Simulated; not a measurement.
# C2H3GaNO radical: inputs that go wrong

Aim: try 3 inputs for C2H3GaNO radical as typed, read how each ends, and find what has to change.

The runs use an electronic-structure code, Gaussian basis; the settings change from run to run.

## 1. The relaxed structure

The geometry comes from an earlier relaxation with PBE0-D4 in a triple-zeta def2 set; it is a stationary point, not always the lowest conformer.

SMILES `[CH3][Ga][N]=C=O`, 8 atoms, charge 0, spin multiplicity 2.

Atoms are counted from 1 here; the program's logs count them from 0.

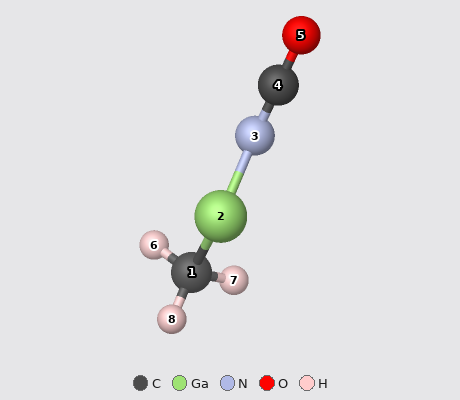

The structure; carbon dark grey, gallium green, nitrogen light blue, oxygen red, hydrogen pink; atoms are numbered from 1 in the order of the file.

Coordinates:

```
C    -1.27791   -0.93283    0.76808
Ga    0.66321   -0.60633    0.45425
N     0.98286    0.84027   -0.68849
C     1.85499    1.48019   -1.21323
O     2.66467    2.13213   -1.74653
H    -1.69839   -0.02004    1.19641
H    -1.74038   -1.11751   -0.20425
H    -1.44907   -1.77589    1.43378
```

## 2. Attempt 1

Input file in.yaml:

```yaml
crystal:
  periodic: [false, false, false]
  atoms:
    - {symbol: C, position_ang: [-1.226793, -0.895519, 0.737358]}
    - {symbol: Ga, position_ang: [0.636685, -0.582082, 0.436076]}
    - {symbol: N, position_ang: [0.943541, 0.806658, -0.660949]}
    - {symbol: C, position_ang: [1.780791, 1.420978, -1.164699]}
    - {symbol: O, position_ang: [2.558085, 2.046849, -1.676667]}
    - {symbol: H, position_ang: [-1.630453, -0.019236, 1.148557]}
    - {symbol: H, position_ang: [-1.670762, -1.072809, -0.196084]}
    - {symbol: H, position_ang: [-1.391104, -1.704850, 1.376427]}
basis:
  gaussian: {orbitals: cc-pVTZ-PP, fitting: {mean_field: cc-pVTZ-jkfit}}
magnetization: {spin_polarized: true, initial_magnetization: 1}
hamiltonian: {xc: {name: HSE06}, dispersion: d3bj}
output: {forces: true}
```

Command:

```console
$ dft run in.yaml --threads 4 --pin off --events-out ev --progress --plain --max-ram 10444MiB
```

What it wrote:

```text
Functional definition: HSE06
  name "HSE06"
  cite "Heyd, Scuseria & Ernzerhof, J. Chem. Phys. 118, 8207 (2003) doi:10.1063/1.1564060"
  cite "Krukau, Vydrov, Izmaylov & Scuseria, J. Chem. Phys. 125, 224106 (2006) doi:10.1063/1.2404663"
  cite "Heyd & Scuseria, J. Chem. Phys. 120, 7274 (2004) doi:10.1063/1.1668634"
  cite "Ernzerhof & Perdew, J. Chem. Phys. 109, 3313 (1998) doi:10.1063/1.476928"
  cite "Perdew, Burke & Ernzerhof, Phys. Rev. Lett. 77, 3865 (1996) doi:10.1103/PhysRevLett.77.3865"
  parent pbe
  parameter a = 0.25
  parameter omega = 0.11/bohr
  # The whole range is PBE's own exchange, as in plane waves. The composition of these papers is wPBEh.
  exchange = pbe_x - a*pbe_x_sr(omega) + a*exact_x_sr(omega)
  correlation = pbe_c
Error: <dir> the basis set cc-pVTZ-PP has no functions for C
```

It took 0.1 s on 4 threads of Intel Xeon Platinum 8488C, shared host.

**Diagnosis.** Refused before any calculation. The basis set is misnamed or doesn't suit the job. Its coordinates are also moved off the relaxed structure (shortest distance 1.04 Å, against 1.09 Å), and have to be restored too. To mend it, name an orbital basis set that the library holds for every element here.

## 3. Attempt 2

Input file in.yaml:

```yaml
crystal:
  periodic: [false, false, false]
  atoms:
    - {symbol: C, position_ang: [-2.811401, -2.052230, 1.689778]}
    - {symbol: Ga, position_ang: [1.459070, -1.333938, 0.999340]}
    - {symbol: N, position_ang: [2.162282, 1.848591, -1.514674]}
    - {symbol: C, position_ang: [4.080980, 3.256409, -2.669102]}
    - {symbol: O, position_ang: [5.862278, 4.690696, -3.842361]}
    - {symbol: H, position_ang: [-3.736455, -0.044082, 2.632110]}
    - {symbol: H, position_ang: [-3.828829, -2.458520, -0.449359]}
    - {symbol: H, position_ang: [-3.187947, -3.906949, 3.154312]}
basis:
  gaussian: {orbitals: cc-pVTZ}
magnetization: {spin_polarized: true, initial_magnetization: 1}
hamiltonian: {xc: {name: wB97}}
output: {forces: true}
```

Launched as before.

What it wrote:

```text
Functional definition: wB97
  name "wB97"
  cite "Chai & Head-Gordon, J. Chem. Phys. 128, 084106 (2008) doi:10.1063/1.2834918"
  cite "Becke, J. Chem. Phys. 107, 8554 (1997) doi:10.1063/1.475007"
  parameter omega = 0.4/bohr
  parameter cx1 = 1.13116
  parameter cx2 = -2.74915
  parameter cx3 = 12.0900
  parameter cx4 = -5.71642
  parameter css1 = -2.55352
  parameter css2 = 11.8926
  parameter css3 = -26.9452
  parameter css4 = 17.0927
  parameter cos1 = 3.99051
  parameter cos2 = -17.0066
  parameter cos3 = 1.07292
  parameter cos4 = 8.88211
  # The coefficients of nought are those of the uniform gas.
  exchange = spin_sum(e_x_unif_sr(omega)*poly(b97_u_x, 1, cx1, cx2, cx3, cx4)) + exact_x_lr(omega)
  correlation = spin_sum(e_c_pw_same_spin*poly(b97_u_same, 1, css1, css2, css3, css4))
      + integral(e_c_pw_opposite_spin*poly(b97_u_opposite, 1, cos1, cos2, cos3, cos4))
1213 factors; their error is unknown
352 factors; integrals over basis functions are off by at most 7.8e-5 eV
mean field evaluation 1: about -57956.3926 eV, gradient 7.8e1 eV
mean field evaluation 2: about -57281.9055 eV, gradient 1.9e2 eV
mean field evaluation 4: about -57642.0302 eV, gradient 1.3e2 eV
mean field evaluation 8: about -57999.2513 eV, gradient 3.4e1 eV
mean field evaluation 16: about -58008.7957 eV, gradient 2.0e0 eV
mean field evaluation 32: about -58011.0267 eV, gradient 1.8e-2 eV
mean field evaluation 64: about -58011.0260 eV, gradient 1.4e-3 eV
Error: SIGTERM received: run cancelled behind 65 evaluations of the mean field
```

Wall time 92 s (4 threads of Intel Xeon Platinum 8488C, shared host).

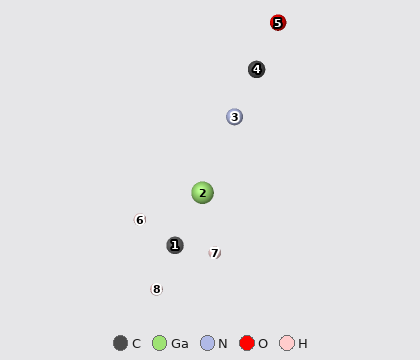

The geometry of this input.

What is wrong: Time ran out. The geometry is stretched to more than twice its size. The shortest distance is 2.39 Å (C1–H8), against 1.09 Å in the relaxed molecule. Cure: use the relaxed coordinates.

## 4. Attempt 3

Input file in.yaml:

```yaml
crystal:
  periodic: [false, false, false]
  atoms:
    - {symbol: C, position_ang: [-1.277910, -0.932832, 0.768081]}
    - {symbol: Ga, position_ang: [0.663214, -0.606335, 0.454246]}
    - {symbol: N, position_ang: [0.982855, 0.840269, -0.688488]}
    - {symbol: C, position_ang: [1.854991, 1.480186, -1.213228]}
    - {symbol: O, position_ang: [2.664672, 2.132134, -1.746528]}
    - {symbol: H, position_ang: [-1.698389, -0.020037, 1.196414]}
    - {symbol: H, position_ang: [-1.740377, -1.117509, -0.204254]}
    - {symbol: H, position_ang: [-1.449067, -1.775886, 1.433778]}
basis:
  gaussian: {orbitals: def2-TZVPD}
total_charge: 1
hamiltonian: {xc: {name: CCSD(T)}, dispersion: d3bjatm}
accuracy: high
output: {forces: true}
```

Same command.

What it wrote:

```text
Error: YAML parse error: error: line 15 column 19: hamiltonian.xc: no functional is named "CCSD(T)"; the names, which are not case-sensitive, are SVWN5, SPW92, PBE, PBE0, PBEsol, revPBE, revPBE0, RPBE, rPW86-PBE, HSE06, wPBEh, LC-wPBE, HISS, HF, BLYP, B3LYP, B3LYP5, BHLYP, CAM-B3LYP, r2SCAN, r2SCANh, r2SCAN0, r2SCAN50, B97, wB97, wB97X, wB97X-V, B97M-V, wB97M-V, B2PLYP, B2GP-PLYP, PBE0-DH, PBE-QIDH
  --> <input>:15:19
   |
13 |   gaussian: {orbitals: def2-TZVPD}
14 | total_charge: 1
15 | hamiltonian: {xc: {name: CCSD(T)}, dispersion: d3bjatm}
   |                   ^ hamiltonian.xc: no functional is named "CCSD(T)"; the names, which are not case-sensitive, are SVWN5, SPW92, PBE, PBE0, PBEsol, revPBE, revPBE0, RPBE, rPW86-PBE, HSE06, wPBEh, LC-wPBE, HISS, HF, BLYP, B3LYP, B3LYP5, BHLYP, CAM-B3LYP, r2SCAN, r2SCANh, r2SCAN0, r2SCAN50, B97, wB97, wB97X, wB97X-V, B97M-V, wB97M-V, B2PLYP, B2GP-PLYP, PBE0-DH, PBE-QIDH
16 | accuracy: high
17 | output: {forces: true}
   |
```

Run time: 0.05 s. Hardware: 4 threads of Intel Xeon Platinum 8488C, shared host.

Diagnosis: Refused before any calculation. The method's name isn't one that the program takes here. It also asks for charge 1 and multiplicity 1, another species or state than the molecule above. Fix: set xc to hf, put the coupled-cluster method under correlation, and drop any dispersion key, and set charge and spin to those of the species named.

## 5. Summary

```
attempt               level    ended                                                    cause    time
      1    HSE06/cc-pVTZ-PP  refused        the basis set is misnamed or doesn't suit the job   0.1 s
      2        wB97/cc-pVTZ  timeout    the geometry is stretched to more than twice its size    92 s
      3  CCSD(T)/def2-TZVPD  refused  the method's name isn't one that the program takes here  0.05 s
```

In words: 2 refused, 1 timeout. A refusal costs next to no computing time.
